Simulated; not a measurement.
# Si_F in MgF2 (P4_2/mnm), charge 0

Aim: the structure, spin and electronic states of Si_F in MgF2 (P4_2/mnm) with charge 0. The model is a cell of 72 host atoms with 1 F taken out and 1 Si put in.

Program: an electronic-structure code. Level of theory: plane-wave PAW DFT, PBEsol; relaxation and single points of a defect supercell. Results are calculated unless marked as measured.

## 1. The structure

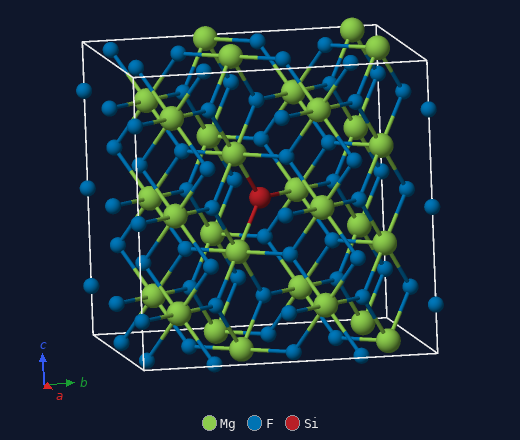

The starting structure, seen slightly off an axis (magnesium green, fluorine blue, silicon red). Bonds to atoms that aren't drawn are left out. Some periodic images of atoms are drawn too.

The cell holds 72 atoms: 24 Mg, 47 F and 1 Si. Its edges and angles: a = 9.279 Å, b = 9.279 Å, c = 9.191 Å, α = 90.0°, β = 90.0°, γ = 90.0°. It derives from MgF2 (space group P4_2/mnm). Nearest the centre at fractional (0.402, 0.598, 0.500): Si28 at 0.00 Å, Mg25 at 1.99 Å, Mg62 at 2.00 Å, Mg68 at 2.00 Å, F48 at 2.58 Å, F29 at 2.82 Å, F15 at 2.82 Å, F35 at 2.82 Å.

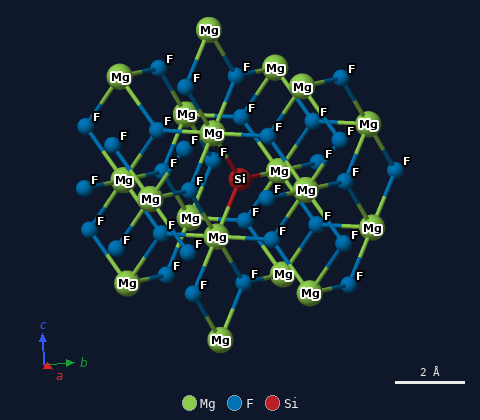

The atoms within 5 Å of the centre.

Known beforehand: the electronic dielectric constant, (2.03, 2.03, 2.06), and the static one, (5.73, 5.73, 4.84), from a response run on this crystal (DFPT, PBEsol) at that run's own cell.

The cell's shortest repeat is 9.2 Å.

Spin is on, and the cell's moment is fixed at 3 μB.

## 2. Relaxation, PBEsol

Random displacements of about 0.05 Å break the site symmetry at the start, so that the relaxation can reach a distorted minimum if there is one. Forces are taken at one point at (¼, ¼, ¼). The moment is locked at 3 μB to get this spin state; other moments, where tried, are runs of their own.

q0_M3.relax/input.yaml reads:

```yaml
crystal:
  lattice:
    - [9.27873723, 0.0, 0.0]
    - [0.0, 9.27873723, 0.0]
    - [0.0, 0.0, 9.19092355]
  atoms:
    - { symbol: Mg, position: [0.25, 0.25, 0.16666667] }
    - { symbol: Mg, position: [0.0, 0.0, 0.0] }
    - { symbol: F, position: [0.34826869, 0.34826869, 0.0] }
    - { symbol: F, position: [0.40173131, 0.09826869, 0.16666667] }
    - { symbol: F, position: [0.15173131, 0.15173131, 0.0] }
    - { symbol: F, position: [0.09826869, 0.40173131, 0.16666667] }
    - { symbol: Mg, position: [0.25, 0.25, 0.5] }
    - { symbol: Mg, position: [0.0, 0.0, 0.33333333] }
    - { symbol: F, position: [0.34826869, 0.34826869, 0.33333333] }
    - { symbol: F, position: [0.40173131, 0.09826869, 0.5] }
    - { symbol: F, position: [0.15173131, 0.15173131, 0.33333333] }
    - { symbol: F, position: [0.09826869, 0.40173131, 0.5] }
    - { symbol: Mg, position: [0.25, 0.25, 0.83333333] }
    - { symbol: Mg, position: [0.0, 0.0, 0.66666667] }
    - { symbol: F, position: [0.34826869, 0.34826869, 0.66666667] }
    - { symbol: F, position: [0.40173131, 0.09826869, 0.83333333] }
    - { symbol: F, position: [0.15173131, 0.15173131, 0.66666667] }
    - { symbol: F, position: [0.09826869, 0.40173131, 0.83333333] }
    - { symbol: Mg, position: [0.25, 0.75, 0.16666667] }
    - { symbol: Mg, position: [0.0, 0.5, 0.0] }
    - { symbol: F, position: [0.34826869, 0.84826869, 0.0] }
    - { symbol: F, position: [0.40173131, 0.59826869, 0.16666667] }
    - { symbol: F, position: [0.15173131, 0.65173131, 0.0] }
    - { symbol: F, position: [0.09826869, 0.90173131, 0.16666667] }
    - { symbol: Mg, position: [0.25, 0.75, 0.5] }
    - { symbol: Mg, position: [0.0, 0.5, 0.33333333] }
    - { symbol: F, position: [0.34826869, 0.84826869, 0.33333333] }
    - { symbol: Si, position: [0.40173131, 0.59826869, 0.5] }
    - { symbol: F, position: [0.15173131, 0.65173131, 0.33333333] }
    - { symbol: F, position: [0.09826869, 0.90173131, 0.5] }
    - { symbol: Mg, position: [0.25, 0.75, 0.83333333] }
    - { symbol: Mg, position: [0.0, 0.5, 0.66666667] }
    - { symbol: F, position: [0.34826869, 0.84826869, 0.66666667] }
    - { symbol: F, position: [0.40173131, 0.59826869, 0.83333333] }
    - { symbol: F, position: [0.15173131, 0.65173131, 0.66666667] }
    - { symbol: F, position: [0.09826869, 0.90173131, 0.83333333] }
    - { symbol: Mg, position: [0.75, 0.25, 0.16666667] }
    - { symbol: Mg, position: [0.5, 0.0, 0.0] }
    - { symbol: F, position: [0.84826869, 0.34826869, 0.0] }
    - { symbol: F, position: [0.90173131, 0.09826869, 0.16666667] }
    - { symbol: F, position: [0.65173131, 0.15173131, 0.0] }
    - { symbol: F, position: [0.59826869, 0.40173131, 0.16666667] }
    - { symbol: Mg, position: [0.75, 0.25, 0.5] }
    - { symbol: Mg, position: [0.5, 0.0, 0.33333333] }
    - { symbol: F, position: [0.84826869, 0.34826869, 0.33333333] }
    - { symbol: F, position: [0.90173131, 0.09826869, 0.5] }
    - { symbol: F, position: [0.65173131, 0.15173131, 0.33333333] }
    - { symbol: F, position: [0.59826869, 0.40173131, 0.5] }
    - { symbol: Mg, position: [0.75, 0.25, 0.83333333] }
    - { symbol: Mg, position: [0.5, 0.0, 0.66666667] }
    - { symbol: F, position: [0.84826869, 0.34826869, 0.66666667] }
    - { symbol: F, position: [0.90173131, 0.09826869, 0.83333333] }
    - { symbol: F, position: [0.65173131, 0.15173131, 0.66666667] }
    - { symbol: F, position: [0.59826869, 0.40173131, 0.83333333] }
    - { symbol: Mg, position: [0.75, 0.75, 0.16666667] }
    - { symbol: Mg, position: [0.5, 0.5, 0.0] }
    - { symbol: F, position: [0.84826869, 0.84826869, 0.0] }
    - { symbol: F, position: [0.90173131, 0.59826869, 0.16666667] }
    - { symbol: F, position: [0.65173131, 0.65173131, 0.0] }
    - { symbol: F, position: [0.59826869, 0.90173131, 0.16666667] }
    - { symbol: Mg, position: [0.75, 0.75, 0.5] }
    - { symbol: Mg, position: [0.5, 0.5, 0.33333333] }
    - { symbol: F, position: [0.84826869, 0.84826869, 0.33333333] }
    - { symbol: F, position: [0.90173131, 0.59826869, 0.5] }
    - { symbol: F, position: [0.65173131, 0.65173131, 0.33333333] }
    - { symbol: F, position: [0.59826869, 0.90173131, 0.5] }
    - { symbol: Mg, position: [0.75, 0.75, 0.83333333] }
    - { symbol: Mg, position: [0.5, 0.5, 0.66666667] }
    - { symbol: F, position: [0.84826869, 0.84826869, 0.66666667] }
    - { symbol: F, position: [0.90173131, 0.59826869, 0.83333333] }
    - { symbol: F, position: [0.65173131, 0.65173131, 0.66666667] }
    - { symbol: F, position: [0.59826869, 0.90173131, 0.83333333] }
  host:
    repeats: [2, 2, 3]
    atoms:
      - { symbol: Mg, position: [0.5, 0.5, 0.5] }
      - { symbol: Mg, position: [0.0, 0.0, 0.0] }
      - { symbol: F, position: [0.69653738, 0.69653738, 0.0] }
      - { symbol: F, position: [0.80346262, 0.19653738, 0.5] }
      - { symbol: F, position: [0.30346262, 0.30346262, 0.0] }
      - { symbol: F, position: [0.19653738, 0.80346262, 0.5] }
basis:
  ecutwfc: 420
  xc_grid: 2
hamiltonian:
  xc: pbesol
  pseudopotentials: { kind: paw, paw: { folder: soft_1 }, xc_functional: pbe }
kpoints:
  mp_grid: { grid: [1, 1, 1], shift: [0.25, 0.25, 0.25] }
magnetization:
  spin_polarized: true
  initial_magnetization: 3
  spin_locking: { lock_magnetization: hard }
scf:
  occupations: { method: fixed }
  max_iter: 100
output:
  forces: true
  charged_corrections:
    epsilon: [2.03, 2.03, 2.06]
    static_epsilon: [5.73, 5.73, 4.84]
    defect_position: [0.401731, 0.598269, 0.5]
relax:
  f_tol: 0.02
  max_steps: 80
  random_displacement: { amplitude: 0.05, seed: 7578 }
checkpoint:
  write: "../q0_M3.relax.run"
  compress: false
  write_wavefunctions: true
  write_every: 100000
```

On the command line:

```
dft run input.yaml --threads 4 --pin off --max-ram 15073MiB --backend cpu --events-out ev --progress --plain --runs-dir out
```

Numbers of over 12 decimals in the logs are rounded to 6 here.

What it wrote:

```text
[... repeated set-up lines and file paths are left out, and long positions are rounded to six places ...]
Engine: dft, x86_64-unknown-linux-gnu
Pseudopotentials: kind: paw
Pseudopotential: Mg, paw, valence charge 10, recommended cutoff 420 eV (normal), soft_1/Mg.paw
Pseudopotential: F, paw, valence charge 7, recommended cutoff 420 eV (normal), soft_1/F.paw
Pseudopotential: Si, paw, valence charge 4, recommended cutoff 420 eV (normal), soft_1/Si.paw
Functional definition: PBEsol
  exchange = pbesol_x
  correlation = pbesol_c
Crystal: 72 atoms, lattice volume = 791.292 Å³
Basis set: ecut = 420 eV, 15483 PW (Γ), exchange–correlation on 128×128×128 points (8 copies of the dense FFT grid, shifted against one another)
Bands: 360, of which v1, the nominal top of the filled ones, is band 287 counted from 1 (286 counted from 0)
Symmetry: 1 space group operations
k-points: 1
Non-local potential: Mg, projectors of the file, l = 0: 3, l = 1: 2, l = 2: 1
Non-local potential: F, projectors of the file, l = 0: 2, l = 1: 2, l = 2: 1
Non-local potential: Si, projectors of the file, l = 0: 2, l = 1: 2, l = 2: 1
PAW form: soft (Blöchl's): semilocal exchange-correlation on the pseudo side does not see the compensation charge
PAW frozen core: Mg, regenerated for the run's functional, and the local potential with it (the file was generated under x = pbe(κ = 0.804, μ = 0.219515), c = pbe(β = 0.066725))
PAW frozen core: F, regenerated for the run's functional, and the local potential with it (the file was generated under x = pbe(κ = 0.804, μ = 0.219515), c = pbe(β = 0.066725))
PAW frozen core: Si, regenerated for the run's functional, and the local potential with it (the file was generated under x = pbe(κ = 0.804, μ = 0.219515), c = pbe(β = 0.066725))
PAW one-centre angular grid: Mg, 110 points (default); XC on 64 Gauss nodes
PAW one-centre angular grid: F, 110 points (default); XC on 64 Gauss nodes
PAW one-centre angular grid: Si, 110 points (default); XC on 64 Gauss nodes
Initial density: superposition of atomic densities (chi_scale 0.1, normalization cell, long waves kept (reshape's long-wave potential 0.67 eV rms))
Starting moments: Σ|m| = 3 μB on 72 of 72 sites
Initial wavefunctions: pseudopotential atomic-orbital guess
Functional: x = pbesol(κ = 0.804, μ = 0.123457), c = pbesol(β = 0.046)
SCF iter   1: F=—  HF=-84274.017985 eV  |F-HF|=—  |Δ(HF+E_count)|=         —  Δρ=7.18e-2 (↑6.18e-2 ↓7.18e-2)  dr2=1.53e2  dr2_m=1.24e0  M=3.000 μB ∫|m|=3.118 μB  β_m=0.30  ethr=3.10e-3  ⟨swp⟩=6.0  Hψ=2150  notcnv=0  defer=140
preconditioner: auto → Resta (q_TF=auto, 2.585 Å⁻¹)  ε∞=3.1  [insulator: Δε(μ)=0.096 eV  Ē_g=17.637 eV  n_scr=250 (ndim 8)  ℏωp=25.8 eV  f_vac=0.002  ε∞_Penn≈3.1]
spin=Collinear: Resta preconditioning applied to the charge; magnetization (m = ρ↑ − ρ↓) channel mixes plain (no charge-response kernel on spin).
SCF iter   2: F=—  HF=-84246.361865 eV  |F-HF|=—  |Δ(HF+E_count)|=    2.77e1  Δρ=3.77e-2 (↑3.45e-2 ↓3.77e-2)  dr2=3.26e1  dr2_m=8.27e-1  M=3.000 μB ∫|m|=3.248 μB  β_m=0.39  ethr=3.10e-3  ⟨swp⟩=3.0  Hψ=1304  notcnv=0  defer=142
SCF iter   3: F=—  HF=-84239.897918 eV  |F-HF|=—  |Δ(HF+E_count)|=    6.46e0  Δρ=1.83e-2 (↑1.75e-2 ↓1.83e-2)  dr2=9.58e0  dr2_m=2.07e-1  M=3.000 μB ∫|m|=3.167 μB  β_m=0.51  ethr=3.10e-3  ⟨swp⟩=2.0  Hψ=1299  notcnv=0  defer=141
SCF iter   4: F=—  HF=-84237.975716 eV  |F-HF|=—  |Δ(HF+E_count)|=    1.92e0  Δρ=5.19e-3 (↑5.19e-3 ↓5.00e-3)  dr2=1.10e0  dr2_m=6.07e-3  M=3.000 μB ∫|m|=3.094 μB  β_m=0.57  ethr=1.67e-3  ⟨swp⟩=2.5  Hψ=1248  notcnv=0  defer=140
SCF iter   5: F=—  HF=-84237.735208 eV  |F-HF|=—  |Δ(HF+E_count)|=   2.41e-1  Δρ=2.40e-3 (↑1.91e-3 ↓2.40e-3)  dr2=1.16e-1  dr2_m=5.88e-3  M=3.000 μB ∫|m|=3.060 μB  β_m=0.69  ethr=1.92e-4  ⟨swp⟩=2.5  Hψ=1063  notcnv=0  defer=142
SCF iter   6: F=—  HF=-84237.754535 eV  |F-HF|=—  |Δ(HF+E_count)|=   1.93e-2  Δρ=7.89e-4 (↑6.48e-4 ↓7.89e-4)  dr2=1.23e-2  dr2_m=9.03e-4  M=3.000 μB ∫|m|=3.049 μB  β_m=0.84  ethr=2.02e-5  ⟨swp⟩=2.5  Hψ=1160  notcnv=0  defer=143
SCF iter   7: F=—  HF=-84237.761651 eV  |F-HF|=—  |Δ(HF+E_count)|=   7.12e-3  Δρ=4.27e-4 (↑3.86e-4 ↓4.27e-4)  dr2=3.48e-3  dr2_m=5.49e-5  M=3.000 μB ∫|m|=3.044 μB  β_m=0.72  ethr=2.15e-6  ⟨swp⟩=2.0  Hψ=1033  notcnv=0  defer=143
SCF iter   8: F=—  HF=-84237.762948 eV  |F-HF|=—  |Δ(HF+E_count)|=   1.30e-3  Δρ=1.09e-4 (↑7.14e-5 ↓1.09e-4)  dr2=4.26e-4  dr2_m=1.20e-5  M=3.000 μB ∫|m|=3.043 μB  β_m=0.86  ethr=6.08e-7  ⟨swp⟩=2.0  Hψ=1013  notcnv=0  defer=143
SCF iter   9: F=—  HF=-84237.762971 eV  |F-HF|=—  |Δ(HF+E_count)|=   2.29e-5  Δρ=6.00e-5 (↑3.24e-5 ↓6.00e-5)  dr2=6.97e-5  dr2_m=3.26e-6  M=3.000 μB ∫|m|=3.042 μB  β_m=0.80  ethr=7.44e-8  ⟨swp⟩=2.0  Hψ=870  notcnv=0  defer=143
SCF iter  10: F=—  HF=-84237.762951 eV  |F-HF|=—  |Δ(HF+E_count)|=   1.94e-5  Δρ=2.96e-5 (↑2.96e-5 ↓2.84e-5)  dr2=1.35e-5  dr2_m=1.37e-7  M=3.000 μB ∫|m|=3.042 μB  β_m=0.71  ethr=1.22e-8  ⟨swp⟩=2.0  Hψ=981  notcnv=0  defer=143
SCF iter  11: F=-84237.762951 eV  HF=-84237.762951 eV  |F-HF|=4.54e-7  |Δ(HF+E_count)|=   9.26e-7  Δρ=6.85e-6 (↑5.69e-6 ↓6.85e-6)  dr2=1.03e-6  dr2_m=6.47e-8  M=3.000 μB ∫|m|=3.042 μB  ethr=1.75e-9  ⟨swp⟩=3.0  Hψ=1805  notcnv=0
SCF 1 converged in 11 iterations: F = -84237.762951 eV  dr2 = 1.03e-6
  greatest PAW one-centre occupation: 1.000 electrons in one spin orbital (limit 2), on the Mg atom at site 24 (counted from 0), in its partial waves of l = 1
relax step   1: F+E_penalty+E_count = -84237.76295101 eV  Δ(F+E_penalty+E_count) = +0.000e0 eV  max|allowed force component| = 5.705e0 eV/Å  Δτ_max = 0.0000 Å  (11 SCF iters, dr2 threshold 1.00e-5 eV, accepted)
[... the SCF cycles and remarks between the steps are left out from here to the last step ...]
relax step   2: F+E_penalty+E_count = -84240.84552535 eV  Δ(F+E_penalty+E_count) = -3.083e0 eV  max|allowed force component| = 2.679e0 eV/Å  Δτ_max = 0.1983 Å  (5 SCF iters, dr2 threshold 1.00e-4 eV, accepted)
relax step   3: F+E_penalty+E_count = -84242.24379875 eV  Δ(F+E_penalty+E_count) = -1.398e0 eV  max|allowed force component| = 4.443e-1 eV/Å  Δτ_max = 0.1910 Å  (6 SCF iters, dr2 threshold 1.00e-4 eV, accepted)
relax step   4: F+E_penalty+E_count = -84242.50301399 eV  Δ(F+E_penalty+E_count) = -2.592e-1 eV  max|allowed force component| = 2.232e-1 eV/Å  Δτ_max = 0.2000 Å  (7 SCF iters, dr2 threshold 1.23e-5 eV, accepted)
relax step   5: F+E_penalty+E_count = -84242.59899553 eV  Δ(F+E_penalty+E_count) = -9.598e-2 eV  max|allowed force component| = 2.415e-1 eV/Å  Δτ_max = 0.2000 Å  (7 SCF iters, dr2 threshold 3.11e-6 eV, accepted)
relax step   6: F+E_penalty+E_count = -84242.67247614 eV  Δ(F+E_penalty+E_count) = -7.348e-2 eV  max|allowed force component| = 1.628e-1 eV/Å  Δτ_max = 0.1953 Å  (6 SCF iters, dr2 threshold 1.47e-5 eV, accepted)
relax step   7: F+E_penalty+E_count = -84242.71520865 eV  Δ(F+E_penalty+E_count) = -4.273e-2 eV  max|allowed force component| = 3.960e-2 eV/Å  Δτ_max = 0.1396 Å  (6 SCF iters, dr2 threshold 1.21e-5 eV, accepted)
relax step   8: F+E_penalty+E_count = -84242.71690015 eV  Δ(F+E_penalty+E_count) = -1.691e-3 eV  max|allowed force component| = 2.251e-2 eV/Å  Δτ_max = 0.0212 Å  (7 SCF iters, accepted)
SCF iter   1: F=—  HF=-84242.715298 eV  |F-HF|=—  |Δ(HF+E_count)|=         —  Δρ=1.34e-4 (↑1.27e-4 ↓1.34e-4)  dr2=2.41e-4  dr2_m=8.45e-6  M=3.000 μB ∫|m|=3.029 μB  β_m=0.30  ethr=3.47e-7  ⟨swp⟩=5.0  Hψ=1505  notcnv=0  defer=143
SCF iter   2: F=—  HF=-84242.715294 eV  |F-HF|=—  |Δ(HF+E_count)|=   4.26e-6  Δρ=9.46e-5 (↑8.94e-5 ↓9.46e-5)  dr2=1.20e-4  dr2_m=4.31e-6  M=3.000 μB ∫|m|=3.029 μB  β_m=0.65  ethr=4.21e-8  ⟨swp⟩=2.0  Hψ=1031  notcnv=0  defer=139
SCF iter   3: F=—  HF=-84242.715284 eV  |F-HF|=—  |Δ(HF+E_count)|=   1.04e-5  Δρ=1.03e-5 (↑9.65e-6 ↓1.03e-5)  dr2=1.90e-6  dr2_m=3.36e-8  M=3.000 μB ∫|m|=3.029 μB  β_m=0.64  ethr=2.10e-8  ⟨swp⟩=2.0  Hψ=1152  notcnv=0  defer=139
SCF iter   4: F=—  HF=-84242.717060 eV  |F-HF|=—  |Δ(HF+E_count)|=   1.78e-3  Δρ=4.23e-6 (↑4.11e-6 ↓4.23e-6)  dr2=2.73e-7  dr2_m=7.24e-9  M=3.000 μB ∫|m|=3.029 μB  β_m=0.69  ethr=3.32e-10  ⟨swp⟩=2.0  Hψ=1127  notcnv=0  defer=139
SCF iter   5: F=-84242.717060 eV  HF=-84242.717060 eV  |F-HF|=4.64e-9  |Δ(HF+E_count)|=   6.97e-8  Δρ=1.25e-6 (↑1.17e-6 ↓1.25e-6)  dr2=2.93e-8  dr2_m=1.06e-9  M=3.000 μB ∫|m|=3.029 μB  ethr=1.75e-11  ⟨swp⟩=3.5  Hψ=1876  notcnv=0
SCF 9 converged in 5 iterations: F = -84242.717060 eV  dr2 = 2.93e-8
relax step   9: F+E_penalty+E_count = -84242.71705973 eV  Δ(F+E_penalty+E_count) = -1.596e-4 eV  max|allowed force component| = 2.910e-3 eV/Å  Δτ_max = 0.0041 Å  (5 SCF iters, accepted)
NSCF: frozen V_eff on 1 k-points
the band table was solved once a step of the walk had ended and its energy, with any forces and stress, was formed, with the checks that follow a solve (3019 applications of the Hamiltonian). They found nothing against the state; [...]
SCF converged after 5 iterations
Magnetization: 3.0000 μB (288.0000 up, 285.0000 down)
Absolute magnetization: 3.0225 μB (∫|ρ↑−ρ↓|, with the PAW one-centre terms)
Spin contamination: 0.0026 ħ² per cell (⟨S²⟩ above its minimum at these occupations)
Per-site moments (μB) at R_I (Å): [(0.000176632, 0.817157), (2.736950145981187e-5, 0.811691), (0.000351107, 0.823735), [... 69 left out ...]
Free energy (F): -84242.717060 eV
Harris-Foulkes:  -84242.717060 eV  (|F-HF|=4.64e-9)
Internal energy: -84242.717060 eV  (E = F + TS)
E sigma→0 (E₀):  -84242.717060 eV
Fermi energy:    6.858889 (↑ 6.858889, ↓ 3.173098) eV
--- Per-component energies (eV) ---
  E_band       = -9760.906199
  E_kinetic    = 11101.180743
  E_local      = -66508.322370  (includes V_loc(G=0)·N_el)
  E_nonlocal   = 8826.452860
  E_hartree    = 23387.526553
  E_xc         = -4291.351172
  E_vxc        = -5518.751122  (∫ρ·V_xc dr)
  E_paw        = -16772.268375  (= ΣΔE_a)
  E_vpaw       = -4436.551453  (= ΣTr[D̂ρ^β])
  E_aug_tail   = 0.029090  (compensation charges beyond the density's cutoff)
  E_ewald      = -39989.403450
  E_core_change = 3.439062  (= ΣΔE_core)
  E_smearing   = -0.000000  (= −TS)
  E_closure    = 0.000000  (closes the sum)
  Σ components = -84242.717060   (vs F -84242.717060, Δ=0.00e0)
--- Forces (eV/Å), atoms counted from 1 ---
  atom   1  Mg     0.00002464    -0.00222015    -0.00202191
  atom   2  Mg    -0.00024144     0.00178839     0.00002499
  [... 12 atoms left out ...]
  atom  15  F     -0.00031143     0.00070416    -0.00069397
  [... 9 atoms left out ...]
  atom  25  Mg     0.00213906     0.00044401     0.00001769
  [... 2 atoms left out ...]
  atom  28  Si     0.00036906    -0.00107321    -0.00012793
  atom  29  F     -0.00052719    -0.00041291     0.00013799
  [... 3 atoms left out ...]
  atom  33  F     -0.00076274    -0.00261694    -0.00064174
  [... 1 atom left out ...]
  atom  35  F     -0.00060919    -0.00051254    -0.00007386
  [... 12 atoms left out ...]
  atom  48  F     -0.00086234     0.00251206     0.00000047
  [... 13 atoms left out ...]
  atom  62  Mg    -0.00023934    -0.00119373     0.00025280
  [... 5 atoms left out ...]
  atom  68  Mg    -0.00033376    -0.00104171    -0.00009743
  [... 2 atoms left out ...]
  atom  71  F     -0.00035315     0.00000349    -0.00207216
  [... 1 atom left out ...]
  max |Σ_I F_I| component: 2.54e-5 eV/Å
--- Band table (eV) ---
  k-point 0 ↑: bands = ["-68.2968", "-68.1822", "-68.1310", "-68.1306", [... 352 left out ...] "17.9326", "17.9771", "18.0383", "18.0730"]
  k-point 0 ↓: bands = ["-68.2918", "-68.1556", "-68.1105", "-68.1089", [... 352 left out ...] "17.9799", "18.0425", "18.0901", "18.1156"]
--- Relaxed structure (9 steps of the walk, 9 accepted, 0 SCFs on fresh bases) ---
  F+E_penalty+E_count = -84242.71705973 eV   max|allowed force component| = 2.910e-3 eV/Å
  atoms:
    - { symbol: Mg, position: [0.249154, 0.247043, 0.165547] }
    - { symbol: Mg, position: [-0.000182, -0.002801, -0.000158] }
    [... 12 atoms left out ...]
    - { symbol: F, position: [0.348485, 0.344573, 0.668371] }
    [... 9 atoms left out ...]
    - { symbol: Mg, position: [0.205470, 0.765339, 0.499853] }
    [... 2 atoms left out ...]
    - { symbol: Si, position: [0.451695, 0.676302, 0.499863] }
    - { symbol: F, position: [0.142638, 0.654367, 0.329616] }
    [... 3 atoms left out ...]
    - { symbol: F, position: [0.322399, 0.873420, 0.672032] }
    [... 1 atom left out ...]
    - { symbol: F, position: [0.142617, 0.654372, 0.670084] }
    [... 12 atoms left out ...]
    - { symbol: F, position: [0.594544, 0.386445, 0.499850] }
    [... 13 atoms left out ...]
    - { symbol: Mg, position: [0.513111, 0.478716, 0.320663] }
    [... 5 atoms left out ...]
    - { symbol: Mg, position: [0.513056, 0.478696, 0.679029] }
    [... 2 atoms left out ...]
    - { symbol: F, position: [0.678801, 0.626944, 0.676464] }
    [... 1 atom left out ...]
```

Elapsed: 4.8 min, on 4 threads of Intel Xeon Platinum 8259CL at 2.50GHz (Skylake/Cascade Lake), shared host; peak memory 3.2 GiB.

(Part 1 of 2 ends here.)

[Logs are printed without paths, hosts, clocks, repeated set-up lines and the standing remarks that a program may print on its own settings, such as how far it seeks lower states.]

[Hosts, paths, dates, database ids (printed as entryN), source tags and the programs' standing remarks are cut or masked in the printed files.]

[A defect's name tells the site on which it was built; relaxed atoms can leave that site.]

[For some hosts the program warned that the k-mesh of the response run may be too coarse for force constants and the static dielectric constant; such warnings are not shown here.]
